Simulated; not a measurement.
Geometry relaxation, with input and output: Ti3AlC2 (part 1 of 2)

Ti3AlC2 (P6₃/mmc, 12 atoms in the cell), computed with DFT LDA, scalar-relativistic, plane waves, PAW, no spin polarisation.

The structure derives from an entry of the Crystallography Open Database.

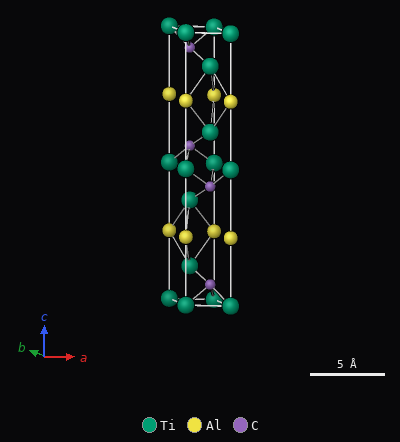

The starting structure (ball-and-stick view of the cell of the calculation, seen slightly off an axis). An atom can appear more than once, as a periodic image.

### Input
```yaml
crystal:
  lattice:
    - [3.072, 0.0, 0.0]
    - [-1.536, 2.6604300404, 0.0]
    - [0.0, 0.0, 18.73]
  atoms:
    - { symbol: Ti, position: [0.0, 0.0, 0.0] }
    - { symbol: Ti, position: [0.0, 0.0, 0.5] }
    - { symbol: Ti, position: [0.3333333333, 0.6666666667, 0.129] }
    - { symbol: Ti, position: [0.6666666667, 0.3333333333, 0.629] }
    - { symbol: Ti, position: [0.3333333333, 0.6666666667, 0.371] }
    - { symbol: Ti, position: [0.6666666667, 0.3333333333, 0.871] }
    - { symbol: Al, position: [0.0, 0.0, 0.25] }
    - { symbol: Al, position: [0.0, 0.0, 0.75] }
    - { symbol: C, position: [0.3333333333, 0.6666666667, 0.5701] }
    - { symbol: C, position: [0.6666666667, 0.3333333333, 0.0701] }
    - { symbol: C, position: [0.3333333333, 0.6666666667, 0.9299] }
    - { symbol: C, position: [0.6666666667, 0.3333333333, 0.4299] }
basis:
  ecutwfc: 420
kpoints:
  mp_grid: { grid: [6, 6, 1] }
hamiltonian:
  xc: lda
scf:
  occupations: { method: gaussian, width: 0.1 }
output:
  forces: true
  stress: true
  eigenvalues: true
relax:
  adjacent_minimum: "off"
  f_tol: 0.05
  max_steps: 80
  cell: { stress_tol: 0.5 }
```

Launch command:
```bash
dft run input.yaml --threads 4 --pin off --max-ram 12288MiB --backend cpu --events-out ev --progress --plain --runs-dir out
```

### What the program printed
```
Engine: dft, x86_64-unknown-linux-gnu
Pseudopotentials: kind: paw
Pseudopotential: Ti, paw, valence charge 12, recommended cutoff 420 eV (normal), Ti.paw
Pseudopotential: Al, paw, valence charge 3, recommended cutoff 420 eV (normal), Al.paw
Pseudopotential: C, paw, valence charge 4, recommended cutoff 420 eV (normal), C.paw
Functional definition: SPW92
  exchange = slater_x
  correlation = pw_c
Crystal: 12 atoms, lattice volume = 153.077 Å³
Basis set: ecut = 420 eV, 2991 PW (Γ)
Bands: 59, of which v1, the nominal top of the filled ones, is band 47 counted from 1 (46 counted from 0)
Symmetry: 24 space group operations
Space group: P63/mmc (ITA 194), of the structure as read, at distance tolerance 5.3e-5 Å
k-points: 7 of 36
Non-local potential: Ti, projectors of the file, l = 0: 3, l = 1: 2, l = 2: 3, l = 3: 1
Non-local potential: Al, projectors of the file, l = 0: 2, l = 1: 2, l = 2: 1
Non-local potential: C, projectors of the file, l = 0: 2, l = 1: 2, l = 2: 1
PAW form: soft (Blöchl's): semilocal exchange-correlation on the pseudo side does not see the compensation charge
PAW frozen core: Ti, regenerated for the run's functional, and the local potential with it (the file was generated under x = pbe(κ = 0.804, μ = 0.2195149727645171), c = pbe(β = 0.06672455060314922))
PAW frozen core: Al, regenerated for the run's functional, and the local potential with it (the file was generated under x = pbe(κ = 0.804, μ = 0.2195149727645171), c = pbe(β = 0.06672455060314922))
PAW frozen core: C, regenerated for the run's functional, and the local potential with it (the file was generated under x = pbe(κ = 0.804, μ = 0.2195149727645171), c = pbe(β = 0.06672455060314922))
PAW one-centre angular grid: Ti, 590 points (default); XC on 64 Gauss nodes
PAW one-centre angular grid: Al, 110 points (default); XC on 64 Gauss nodes
PAW one-centre angular grid: C, 110 points (default); XC on 64 Gauss nodes
Initial density: superposition of atomic densities (neutral atoms: chi_scale 0, normalization atom), corrected by the library's trained network
Initial wavefunctions: pseudopotential atomic-orbital guess
Functional: x = slater, c = lda
SCF iter   1: F=—  HF=-16709.457946 eV  |F-HF|=—  |Δ(HF+E_count)|=         —  Δρ=5.69e-3  dr2=4.29e-2  ethr=1.77e-3  ⟨swp⟩=5.3  Hψ=1602  notcnv=0
preconditioner: auto → Kerker (q_TF=auto, 2.515 Å⁻¹)  [metal: Δε(μ)=0.038 eV  Ē_g=5.709 eV  σ=0.100 eV  W_gap=0.21  n_scr=44 (ndim 8)  ℏωp=20.4 eV  f_vac=0.000  D(μ)=5.65/eV (n_scr^D=56)]
SCF iter   2: F=—  HF=-16709.449850 eV  |F-HF|=—  |Δ(HF+E_count)|=   8.10e-3  Δρ=3.13e-3  dr2=1.03e-2  ethr=4.56e-5  ⟨swp⟩=2.0  Hψ=532  notcnv=0
SCF iter   3: F=—  HF=-16709.447877 eV  |F-HF|=—  |Δ(HF+E_count)|=   1.97e-3  Δρ=7.12e-4  dr2=1.47e-3  ethr=1.09e-5  ⟨swp⟩=2.4  Hψ=684  notcnv=0
SCF iter   4: F=—  HF=-16709.447636 eV  |F-HF|=—  |Δ(HF+E_count)|=   2.41e-4  Δρ=2.03e-4  dr2=2.77e-4  ethr=1.56e-6  ⟨swp⟩=2.0  Hψ=486  notcnv=0
SCF iter   5: F=—  HF=-16709.447599 eV  |F-HF|=—  |Δ(HF+E_count)|=   3.73e-5  Δρ=8.89e-5  dr2=3.89e-5  ethr=2.95e-7  ⟨swp⟩=2.3  Hψ=499  notcnv=0
SCF iter   6: F=—  HF=-16709.447706 eV  |F-HF|=—  |Δ(HF+E_count)|=   1.07e-4  Δρ=2.19e-5  dr2=3.94e-6  ethr=4.14e-8  ⟨swp⟩=2.0  Hψ=497  notcnv=0
SCF iter   7: F=—  HF=-16709.447705 eV  |F-HF|=—  |Δ(HF+E_count)|=   4.52e-7  Δρ=7.51e-6  dr2=1.80e-7  ethr=4.20e-9  ⟨swp⟩=2.0  Hψ=454  notcnv=0
SCF iter   8: F=-16709.447705 eV  HF=-16709.447705 eV  |F-HF|=1.07e-8  |Δ(HF+E_count)|=   4.75e-8  Δρ=2.02e-6  dr2=1.27e-8  ethr=1.06e-10  ⟨swp⟩=9.1  Hψ=1595  notcnv=0
SCF 1 converged in 8 iterations: F = -16709.447705 eV  dr2 = 1.27e-8
  greatest PAW one-centre occupation: 0.999 electrons in one spin orbital (limit 2), on the Ti atom at site 0 (counted from 0), in its partial waves of l = 0
relax step   1: F+E_penalty+E_count = -16709.44770534 eV  Δ(F+E_penalty+E_count) = +0.000e0 eV  max|allowed force component| = 9.943e-1 eV/Å  Δτ_max = 0.0000 Å  P = -10.526 GPa  Ω = 153.077 Å³  (8 SCF iters, dr2 threshold 1.00e-7 eV, accepted)
Crystal: 12 atoms, lattice volume = 145.276 Å³
Basis set: ecut = 420 eV, 2821 PW (Γ)
Initial density: handed on by an earlier stage of this run
Initial wavefunctions: those handed on with the density
iter 1 solved again at ethr=8.33e-4 eV; its pass at ethr=3.10e-3 eV (dr2=7.83e-1 eV) is discarded
SCF iter   1: F=—  HF=-16709.844645 eV  |F-HF|=—  |Δ(HF+E_count)|=         —  Δρ=1.34e-2  dr2=8.57e-1  ethr=8.33e-4  ⟨swp⟩=1.4  Hψ=1983  notcnv=0
eigensolver tolerance schedule calibrated: the retry pair's looser diagonalisation under-reported the residual by θ = 0.09 (0.15/decade); ethr = c·dr2/N_el runs at the constant in force after the calibration composes with the one it found (an armed cap, an earlier calibration), c = 4.4e-2
preconditioner: auto → Kerker (q_TF=auto, 2.537 Å⁻¹)  [metal: Δε(μ)=0.144 eV  Ē_g=6.049 eV  σ=0.100 eV  W_gap=0.48  n_scr=44 (ndim 8)  ℏωp=20.9 eV  f_vac=0.000  D(μ)=6.96/eV (n_scr^D=70)]
SCF iter   2: F=—  HF=-16709.765312 eV  |F-HF|=—  |Δ(HF+E_count)|=   7.93e-2  Δρ=4.94e-3  dr2=2.75e-1  ethr=4.01e-4  ⟨swp⟩=2.0  Hψ=588  notcnv=0
SCF iter   3: F=—  HF=-16709.741159 eV  |F-HF|=—  |Δ(HF+E_count)|=   2.42e-2  Δρ=1.63e-3  dr2=5.32e-2  ethr=1.29e-4  ⟨swp⟩=2.4  Hψ=592  notcnv=0
SCF iter   4: F=—  HF=-16709.734942 eV  |F-HF|=—  |Δ(HF+E_count)|=   6.22e-3  Δρ=6.15e-4  dr2=3.16e-3  ethr=2.49e-5  ⟨swp⟩=2.0  Hψ=557  notcnv=0  defer=1
SCF iter   5: F=—  HF=-16709.734466 eV  |F-HF|=—  |Δ(HF+E_count)|=   4.76e-4  Δρ=1.73e-4  dr2=5.18e-5  ethr=1.48e-6  ⟨swp⟩=2.0  Hψ=508  notcnv=0  defer=1
SCF iter   6: F=—  HF=-16709.734569 eV  |F-HF|=—  |Δ(HF+E_count)|=   1.03e-4  Δρ=3.05e-5  dr2=1.45e-6  ethr=2.43e-8  ⟨swp⟩=2.4  Hψ=689  notcnv=0  defer=1
SCF iter   7: F=-16709.734568 eV  HF=-16709.734568 eV  |F-HF|=8.01e-8  |Δ(HF+E_count)|=   2.15e-7  Δρ=7.86e-6  dr2=1.09e-7  ethr=5.62e-10  ⟨swp⟩=10.4  Hψ=1716  notcnv=0
the search or the solves at the SCF's close seem to have found levels that the self-consistency loop had missed (the run counts 1). By its estimate they hold under 1e-12 electrons; where the run keeps them, the occupations were computed again with them
SCF 2 converged in 7 iterations: F = -16709.734568 eV  dr2 = 1.09e-7
  greatest PAW one-centre occupation: 0.999 electrons in one spin orbital (limit 2), on the Ti atom at site 1 (counted from 0), in its partial waves of l = 0
relax step   2: F+E_penalty+E_count = -16709.73456821 eV  Δ(F+E_penalty+E_count) = -2.869e-1 eV  max|allowed force component| = 1.962e-1 eV/Å  Δτ_max = 0.0315 Å  P = +0.402 GPa  Ω = 145.276 Å³  energy of the carried Pulay correction = +1.023e-2 eV  (7 SCF iters, dr2 threshold 1.20e-6 eV, accepted)
Crystal: 12 atoms, lattice volume = 145.345 Å³
Basis set: ecut = 420 eV, 2797 PW (Γ)
iter 1 solved again at ethr=3.12e-5 eV; its pass at ethr=3.10e-3 eV (dr2=2.93e-2 eV) is discarded
SCF iter   1: F=—  HF=-16709.792544 eV  |F-HF|=—  |Δ(HF+E_count)|=         —  Δρ=2.40e-3  dr2=2.93e-2  ethr=3.12e-5  ⟨swp⟩=1.4  Hψ=2150  notcnv=0
preconditioner: auto → Kerker (q_TF=auto, 2.537 Å⁻¹)  [metal: Δε(μ)=0.029 eV  Ē_g=5.978 eV  σ=0.100 eV  W_gap=0.16  n_scr=44 (ndim 8)  ℏωp=20.9 eV  f_vac=0.000  D(μ)=5.74/eV (n_scr^D=56)]
SCF iter   2: F=—  HF=-16709.790224 eV  |F-HF|=—  |Δ(HF+E_count)|=   2.32e-3  Δρ=1.27e-3  dr2=1.30e-2  ethr=3.12e-5  ⟨swp⟩=1.0  Hψ=413  notcnv=0
SCF iter   3: F=—  HF=-16709.788680 eV  |F-HF|=—  |Δ(HF+E_count)|=   1.54e-3  Δρ=4.89e-4  dr2=1.63e-3  ethr=1.38e-5  ⟨swp⟩=2.0  Hψ=459  notcnv=0
SCF iter   4: F=—  HF=-16709.788456 eV  |F-HF|=—  |Δ(HF+E_count)|=   2.24e-4  Δρ=1.89e-4  dr2=1.72e-4  ethr=1.73e-6  ⟨swp⟩=2.0  Hψ=505  notcnv=0
SCF iter   5: F=—  HF=-16709.788556 eV  |F-HF|=—  |Δ(HF+E_count)|=   9.99e-5  Δρ=5.30e-5  dr2=4.89e-6  ethr=1.83e-7  ⟨swp⟩=2.0  Hψ=555  notcnv=0
SCF iter   6: F=-16709.788554 eV  HF=-16709.788555 eV  |F-HF|=2.80e-7  |Δ(HF+E_count)|=   1.13e-6  Δρ=1.14e-5  dr2=3.61e-7  ethr=1.28e-9  ⟨swp⟩=7.9  Hψ=1678  notcnv=0
SCF 3 converged in 6 iterations: F = -16709.788554 eV  dr2 = 3.61e-7
relax step   3: F+E_penalty+E_count = -16709.78855434 eV  Δ(F+E_penalty+E_count) = -5.399e-2 eV  max|allowed force component| = 4.523e-2 eV/Å  Δτ_max = 0.0028 Å  P = +0.406 GPa  Ω = 145.345 Å³  energy of the carried Pulay correction = +1.014e-2 eV  (6 SCF iters, dr2 threshold 1.20e-6 eV, accepted)
Crystal: 12 atoms, lattice volume = 145.664 Å³
iter 1 solved again at ethr=1.08e-6 eV; its pass at ethr=3.10e-3 eV (dr2=1.02e-3 eV) is discarded
SCF iter   1: F=—  HF=-16709.790806 eV  |F-HF|=—  |Δ(HF+E_count)|=         —  Δρ=6.35e-4  dr2=8.77e-4  ethr=1.08e-6  ⟨swp⟩=2.0  Hψ=1778  notcnv=0
preconditioner: auto → Kerker (q_TF=auto, 2.536 Å⁻¹)  [metal: Δε(μ)=0.029 eV  Ē_g=5.961 eV  σ=0.100 eV  W_gap=0.16  n_scr=44 (ndim 8)  ℏωp=20.9 eV  f_vac=0.000  D(μ)=5.85/eV (n_scr^D=56)]
SCF iter   2: F=—  HF=-16709.790660 eV  |F-HF|=—  |Δ(HF+E_count)|=   1.47e-4  Δρ=2.20e-4  dr2=1.89e-4  ethr=9.33e-7  ⟨swp⟩=2.0  Hψ=544  notcnv=0
SCF iter   3: F=—  HF=-16709.790634 eV  |F-HF|=—  |Δ(HF+E_count)|=   2.54e-5  Δρ=8.15e-5  dr2=6.35e-5  ethr=2.01e-7  ⟨swp⟩=1.7  Hψ=471  notcnv=0
SCF iter   4: F=—  HF=-16709.790625 eV  |F-HF|=—  |Δ(HF+E_count)|=   9.23e-6  Δρ=2.17e-5  dr2=4.97e-6  ethr=6.75e-8  ⟨swp⟩=2.0  Hψ=489  notcnv=0
iter 5 did not close the SCF: its close was put off for the readings that it lacked (scf_convergence_deferred on its scf_iter line)
SCF iter   5: F=-16709.790624 eV  HF=-16709.790624 eV  |F-HF|=3.33e-7  |Δ(HF+E_count)|=   7.76e-7  Δρ=8.48e-6  dr2=3.76e-7  ethr=5.29e-9  ⟨swp⟩=2.0  Hψ=479  notcnv=0
SCF iter   6: F=-16709.790624 eV  HF=-16709.790624 eV  |F-HF|=7.46e-9  |Δ(HF+E_count)|=   5.09e-8  Δρ=1.96e-6  dr2=9.49e-9  ethr=3.99e-10  ⟨swp⟩=3.3  Hψ=1424  notcnv=0
SCF 4 converged in 6 iterations: F = -16709.790624 eV  dr2 = 9.49e-9
relax step   4: F+E_penalty+E_count = -16709.79062433 eV  Δ(F+E_penalty+E_count) = -2.070e-3 eV  max|allowed force component| = 3.193e-2 eV/Å  Δτ_max = 0.0019 Å  P = -0.058 GPa  Ω = 145.664 Å³  energy of the carried Pulay correction = +9.713e-3 eV  (6 SCF iters, dr2 threshold 1.20e-6 eV, accepted)
Initial wavefunctions: pseudopotential atomic-orbital guess (no wavefunctions were taken with the density)
iter 1 solved again at ethr=6.14e-8 eV; its pass at ethr=3.10e-3 eV (dr2=5.77e-5 eV) is discarded
SCF iter   1: F=—  HF=-16709.782896 eV  |F-HF|=—  |Δ(HF+E_count)|=         —  Δρ=1.54e-4  dr2=6.67e-6  ethr=6.14e-8  ⟨swp⟩=3.4  Hψ=2580  notcnv=0
preconditioner: auto → Kerker (q_TF=auto, 2.536 Å⁻¹)  [metal: Δε(μ)=0.029 eV  Ē_g=5.965 eV  σ=0.100 eV  W_gap=0.16  n_scr=44 (ndim 8)  ℏωp=20.9 eV  f_vac=0.000  D(μ)=5.83/eV (n_scr^D=56)]
SCF iter   2: F=—  HF=-16709.782871 eV  |F-HF|=—  |Δ(HF+E_count)|=   2.47e-5  Δρ=7.96e-5  dr2=1.29e-6  ethr=7.09e-9  ⟨swp⟩=2.0  Hψ=539  notcnv=0
SCF iter   3: F=—  HF=-16709.782872 eV  |F-HF|=—  |Δ(HF+E_count)|=   8.73e-7  Δρ=1.00e-5  dr2=3.50e-8  ethr=1.37e-9  ⟨swp⟩=2.0  Hψ=539  notcnv=0
iter 4 did not close the SCF: its close was put off for the readings that it lacked (scf_convergence_deferred on its scf_iter line)
SCF iter   4: F=-16709.782872 eV  HF=-16709.782872 eV  |F-HF|=2.59e-9  |Δ(HF+E_count)|=   8.89e-9  Δρ=1.26e-6  dr2=2.91e-9  ethr=3.72e-11  ⟨swp⟩=2.3  Hψ=568  notcnv=0
iter 5 did not close the SCF: its close was put off for the readings that it lacked (scf_convergence_deferred on its scf_iter line)
SCF iter   5: F=-16709.782872 eV  HF=-16709.782872 eV  |F-HF|=7.64e-11  |Δ(HF+E_count)|=  4.80e-10  Δρ=2.06e-7  dr2=1.05e-10  ethr=3.10e-12  ⟨swp⟩=2.0  Hψ=570  notcnv=0
SCF iter   6: F=-16709.782872 eV  HF=-16709.782872 eV  |F-HF|=1.09e-11  |Δ(HF+E_count)|=    0.00e0  Δρ=4.92e-8  dr2=9.63e-12  ethr=1.00e-12  ⟨swp⟩=2.6  Hψ=955  notcnv=0
SCF 5 converged in 6 iterations: F = -16709.782872 eV  dr2 = 9.63e-12
relax step   5: F+E_penalty+E_count = -16709.78287177 eV  Δ(F+E_penalty+E_count) = +7.753e-3 eV  max|allowed force component| = 3.172e-2 eV/Å  Δτ_max = 0.0000 Å  P = -0.136 GPa  Ω = 145.664 Å³  stress off target by 1.56e-1 GPa  SCF on the basis re-selected at this cell (its energy is not comparable with the rows above)  (6 SCF iters)
```

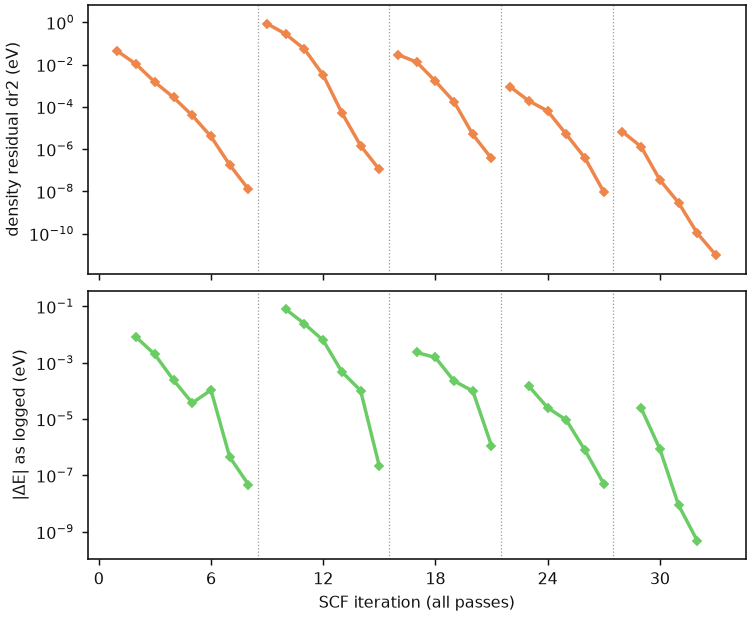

Convergence of the self-consistent field: density residual dr2 and size of the energy change against the SCF iteration. The dotted lines part the SCF passes of the relaxation: geometry steps, rejected trials and re-solves on a re-selected basis. The 5 passes take 6 to 8 iterations each, 33 in all.

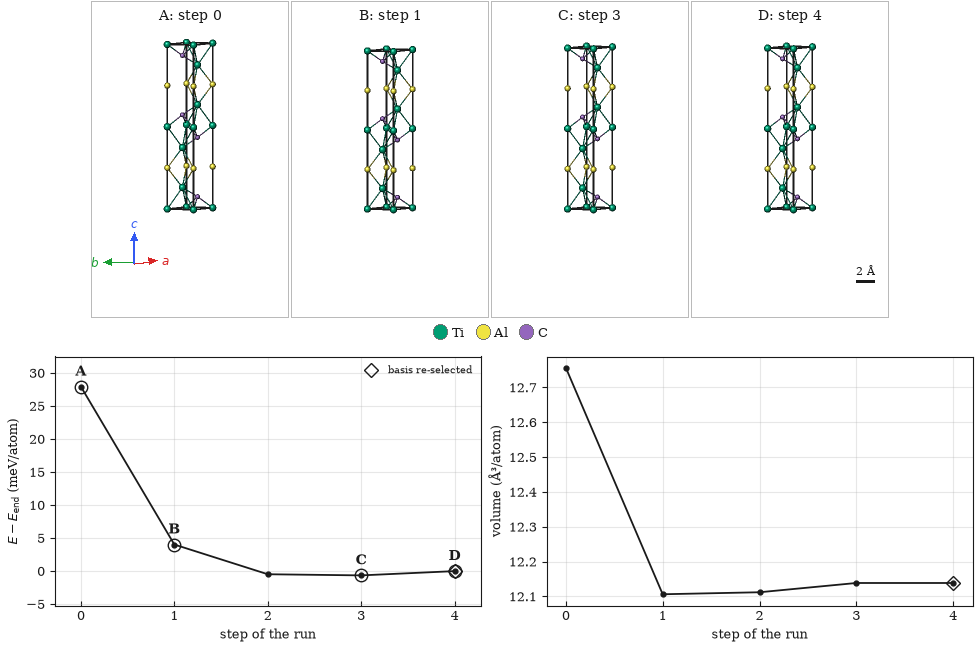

Frames of the relaxation (ball-and-stick view of the cell of the calculation, seen at an oblique angle) above the curves, on which the letters mark them (the first geometry is step 0 here and step 1 in the log).

Timing: a run of the LDA cell relaxation behind this (12 atoms in its input) took 12 s of wall time on 4 threads of Intel Xeon at 2.5 GHz (Skylake/Cascade Lake), with a peak memory of 0.59 GiB. The host was shared, so the time is rough. The program was a development build.
